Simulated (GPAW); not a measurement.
# LiF (Griceite): what the settings do to the optical spectrum

Settings are changed, step by step, from a base run on LiF (Griceite).

Program: GPAW 26.7.0. Level of theory: DFT, PBE, plane-wave PAW (GPAW data sets), scalar-relativistic, RPA, optical limit. Results are calculated unless marked as measured.

### 1. The structure

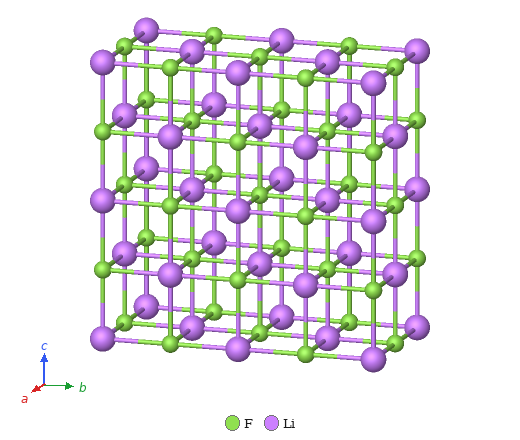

The cell as given, slightly off an axis (fluorine green, lithium purple). 1×2×2 cells are drawn. This picture shows the conventional cell, with its axes. Some periodic images of atoms are drawn too.

Coordinates:

```xyz
2
Lattice="0.0000 2.0140 2.0140 2.0140 0.0000 2.0140 2.0140 2.0140 0.0000" Properties=species:S:1:pos:R:3 pbc="T T T"
F     2.0140    2.0140    2.0140
Li    0.0000    0.0000    0.0000
```

### 2. Bands for the response

The response needs many more empty bands than the density does.

This step: DFT, PBE, plane-wave PAW (GPAW data sets), scalar-relativistic, bands at fixed density (GPAW 26.7.0).

nscf.py

```python
from ase.dft.bandgap import bandgap
from gpaw import GPAW, FermiDirac

calc = GPAW('gs.gpw').fixed_density(kpts={'size': (17, 17, 17), 'gamma': True}, nbands=23, convergence={'bands': 17},
                                    occupations=FermiDirac(0.001), txt='nscf.txt')
print('gap (eV)', bandgap(calc, output=None)[0])
print('direct gap (eV)', bandgap(calc, direct=True, output=None)[0])
print('top band over the Fermi level (eV)', min(calc.get_eigenvalues(kpt=k)[16] for k in range(len(calc.get_ibz_k_points()))) - calc.get_fermi_level())
calc.write('full.gpw', mode='all')
```

Run with:

```
$ OMP_NUM_THREADS=1 python nscf.py
```

Numbers of over 12 decimals in the logs are rounded to 6 here.

Output:

```text
Diagonalizing LCAO Hamiltonian
Converting LCAO to pw mode
convergence criteria:
- Maximum integral of absolute [eigenst]ate change: 4e-08 eV^2 / valence electron
maximum number of iterations: 150

SCF iterations
|iter     |      energy | eigst |  dens |
|iter:   1||             | +3.20 |       |
|iter:   2||             | +1.48 |       |
|iter:   3||             | -1.00 |       |
|iter:   4||             | -2.71 |       |
|iter:   5||             | -4.67 |       |
|iter:   6||             | -6.07 |       |
|iter:   7||             | -7.41c|       |
SCF steps: 7
  __  _  _
 | _ |_)|_||  |
 |__||  | ||/\| - 26.7.0

Versions:
  Python: 3.12.14
  ASE:    3.29.0
  Numpy:  2.5.5
  Scipy:  1.18.1
  Libxc:  7.0.0

Input parameters:
  mode=PW(ecut=550.0),
  convergence={'bands': 17},
  gpts=array([16, 16, 16]),
  kpts=MonkhorstPack(size=(17, 17, 17), gamma=True),
  maxiter=150,
  nbands=23,
  occupations=Occupations(name='fermi-dirac', width=0.001, fixmagmom=False),
  parallel={},
  xc=XC(name='PBE')

--- standard output ---
gap (eV) 9.065491
direct gap (eV) 9.069434
top band over the Fermi level (eV) 39.666154
```

It took 36 s on 1 thread of Arm Neoverse N1, shared host; peak memory 0.17 GiB.

Read-outs, printed or worked out from the files:

* gap on the k-mesh: 9.065 eV
* direct gap on the mesh: 9.069 eV

### 3. Dielectric function, RPA

Local fields let the induced charge screen the field inside the cell, which as a rule lowers ε, most along directions where the density is uneven.

This step: DFT, PBE, plane-wave PAW (GPAW data sets), scalar-relativistic, RPA, optical limit (GPAW 26.7.0).

df.py

```python
from gpaw.response.df import DielectricFunction

df = DielectricFunction('full.gpw', frequencies={'type': 'nonlinear', 'domega0': 0.03, 'omega2': 8},
                        ecut=70,
                        eta=0.12,
                        nbands=17,
                        txt='df.txt')
for direction in ['x']:
    df.get_dielectric_function(xc='RPA', direction=direction, filename=f'df_{direction}.csv')
```

Run with:

```
$ OMP_NUM_THREADS=1 python df.py
```

Output:

```text
Using integrator: PointIntegrator
NonLinearFrequencyDescriptor(from 0.000 to 72.254 eV, 509 points)
Nonperiodic BCs:  [False False False]
Using integrator: PointIntegrator
NonLinearFrequencyDescriptor(from 0.000 to 72.254 eV, 509 points)
Nonperiodic BCs:  [False False False]

Calculating chi0 body with:
    Ground state adapter containing:
    Number of spins: 1
    Number of kpoints: 4913
    Number of irreducible kpoints: 165
    Number of completely occupied states: 4
    Number of partially occupied states: 4

    Linear response parametrization:
    q_c: [0.0, 0.0, 0.0]
[...]
Calculating chi0 optical extensions with:
    Ground state adapter containing:
    Number of spins: 1
    Number of kpoints: 4913
    Number of irreducible kpoints: 165
    Number of completely occupied states: 4
    Number of partially occupied states: 4

    Linear response parametrization:
    Number of frequency points: 509
    Planewave cutoff: 70.0
    Number of bands: 17
    Number of planewaves: 15
    Broadening (eta): 0.12
Integrating chi0 head and wings.

Symmetries of q_c:
    Direct symmetries (Uq -> q): 48
    Indirect symmetries (TUq -> q): 0
In total 48 allowed symmetries.

165 groups of equivalent kpoints. 96.641563% reduction.

Integral kind: spectral function wings
```

Run time: 7.2 s. Hardware: 1 thread; peak memory 0.18 GiB.

Read-outs, printed or worked out from the files:

```
electronic dielectric constant ε∞, mean over x, y and z (by symmetry where fewer were run) : 1.930
main peak of Im epsilon, first axis                                                        : 11.11 eV
```

The Im ε, E ∥ x has structure finer than the step of the table below, so its rows give means over 1 eV, whole bins alone (the curve runs from 0 to 14.0 eV). Peaks (eV: height): 11.1: 2.51.

Values under the direct gap are tails of Lorentzian lines. The Im ε, E ∥ x by photon energy; means over each step:

| photon energy (eV) | Im ε, E ∥ x |
| --- | --- |
| 1 | 0.00103 |
| 2 | 0.00214 |
| 3 | 0.00343 |
| 4 | 0.00507 |
| 5 | 0.00734 |
| 6 | 0.0108 |
| 7 | 0.0171 |
| 8 | 0.0324 |
| 9 | 0.212 |
| 10 | 0.843 |
| 11 | 1.95 |
| 12 | 1.96 |
| 13 | 1.38 |

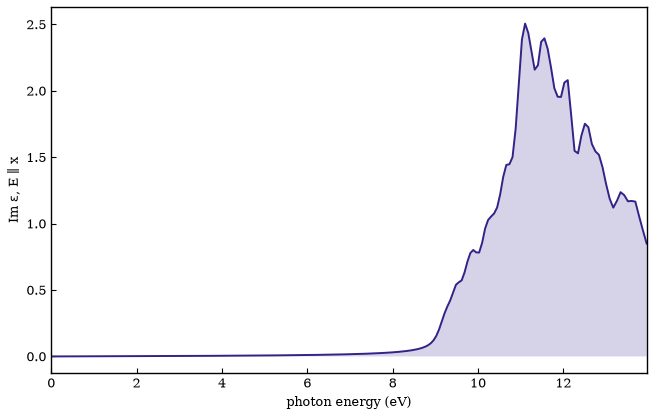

Im ε, E ∥ x against photon energy.

### 4. ALDA kernel with scissors of 2 eV

The adiabatic LDA kernel adds short-range exchange and correlation to the response; in crystals it binds no excitons.

This step: DFT, PBE, plane-wave PAW (GPAW data sets), scalar-relativistic, linear-response TDDFT with the ALDA kernel, optical limit (GPAW 26.7.0).

Changes to df.py since step 3:

```diff
@@ -6,4 +6,5 @@
                         nbands=17,
+                        eshift=2,
                         txt='df.txt')
 for direction in ['x']:
-    df.get_dielectric_function(xc='RPA', direction=direction, filename=f'df_{direction}.csv')
+    df.get_dielectric_function(xc='ALDA', direction=direction, filename=f'df_{direction}.csv')
```

Run with:

```
$ OMP_NUM_THREADS=1 python df.py
```

Output:

```text
Using integrator: PointIntegrator
NonLinearFrequencyDescriptor(from 0.000 to 72.254 eV, 509 points)
Nonperiodic BCs:  [False False False]
Using integrator: PointIntegrator
NonLinearFrequencyDescriptor(from 0.000 to 72.254 eV, 509 points)
Nonperiodic BCs:  [False False False]

Calculating chi0 body with:
    Ground state adapter containing:
    Number of spins: 1
    Number of kpoints: 4913
    Number of irreducible kpoints: 165
    Number of completely occupied states: 4
    Number of partially occupied states: 4

    Linear response parametrization:
    q_c: [0.0, 0.0, 0.0]
[...]
Calculating chi0 optical extensions with:
    Ground state adapter containing:
    Number of spins: 1
    Number of kpoints: 4913
    Number of irreducible kpoints: 165
    Number of completely occupied states: 4
    Number of partially occupied states: 4

    Linear response parametrization:
    Number of frequency points: 509
    Planewave cutoff: 70.0
    Number of bands: 17
    Number of planewaves: 15
    Broadening (eta): 0.12
Integrating chi0 head and wings.

Symmetries of q_c:
    Direct symmetries (Uq -> q): 48
    Indirect symmetries (TUq -> q): 0
In total 48 allowed symmetries.

165 groups of equivalent kpoints. 96.641563% reduction.

Integral kind: spectral function wings
```

Run time: 7.7 s. Hardware: 1 thread; peak memory 0.23 GiB.

Numbers from this step:

- electronic dielectric constant ε∞, mean over x, y and z (by symmetry where fewer were run): 1.859
- main peak of Im epsilon, first axis: 13.12 eV

The Im ε has structure finer than the step of the table below, so its rows give means over 1 eV, whole bins alone (the curve runs from 0 to 14.0 eV). Peaks (eV: height): base run 11.1: 2.51; ALDA kernel with scissors of 2 eV 13.1: 2.49.

The runs together. The Im ε by photon energy; means over each step:

| photon energy (eV) | base run | ALDA kernel with scissors of 2 eV |
| --- | --- | --- |
| 1 | 0.00103 | 6.9e-4 |
| 2 | 0.00214 | 0.00142 |
| 3 | 0.00343 | 0.00223 |
| 4 | 0.00507 | 0.00319 |
| 5 | 0.00734 | 0.00437 |
| 6 | 0.0108 | 0.00594 |
| 7 | 0.0171 | 0.00816 |
| 8 | 0.0324 | 0.0116 |
| 9 | 0.212 | 0.0179 |
| 10 | 0.843 | 0.0333 |
| 11 | 1.95 | 0.213 |
| 12 | 1.96 | 0.841 |
| 13 | 1.38 | 1.96 |

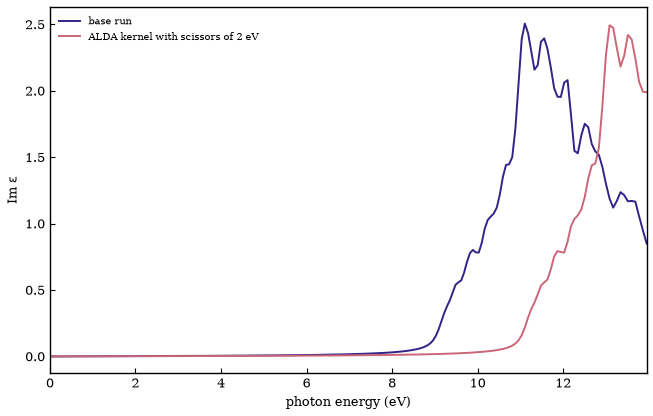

Im ε against photon energy.

ε∞ goes from 1.93 to 1.86, at about the same cost with the bands' step included (this step alone took 7.7 s, against 7.2 s). Kernel and scissors change together here, so their effects are mixed.

### 5. Results

```
electronic dielectric constant ε∞, mean over x, y and z (by symmetry where fewer were run) (RPA) : 1.93
main peak of Im epsilon, first axis                                                              : 11.1 eV
```

**Reading.** ε∞ moves in “ALDA kernel with scissors of 2 eV” (-4 %). On the mesh the gap is 9.07 eV and the least direct gap 9.07 eV. In the base spectrum excitons and phonon-assisted transitions are missing; PBE gaps are as a rule too small, which pulls the onset down and ε∞ up. The sum runs over mesh points, so small or evenly spaced maxima can still be ripples of the mesh. In this version of GPAW the matrix elements of the optical limit are incomplete, which can lower ε − 1 by up to a tenth where first-row anions or d states rule, and shift it by more in d metals.

[Machine, clock and banner lines and Python warnings are left out of the logs.]

[Logs are printed without paths, hosts, clocks, repeated set-up lines and the standing remarks that a program may print on its own settings, such as how far it seeks lower states.]

[Hosts, paths, dates, database ids (printed as entryN), source tags and the programs' standing remarks are cut or masked in the printed files.]
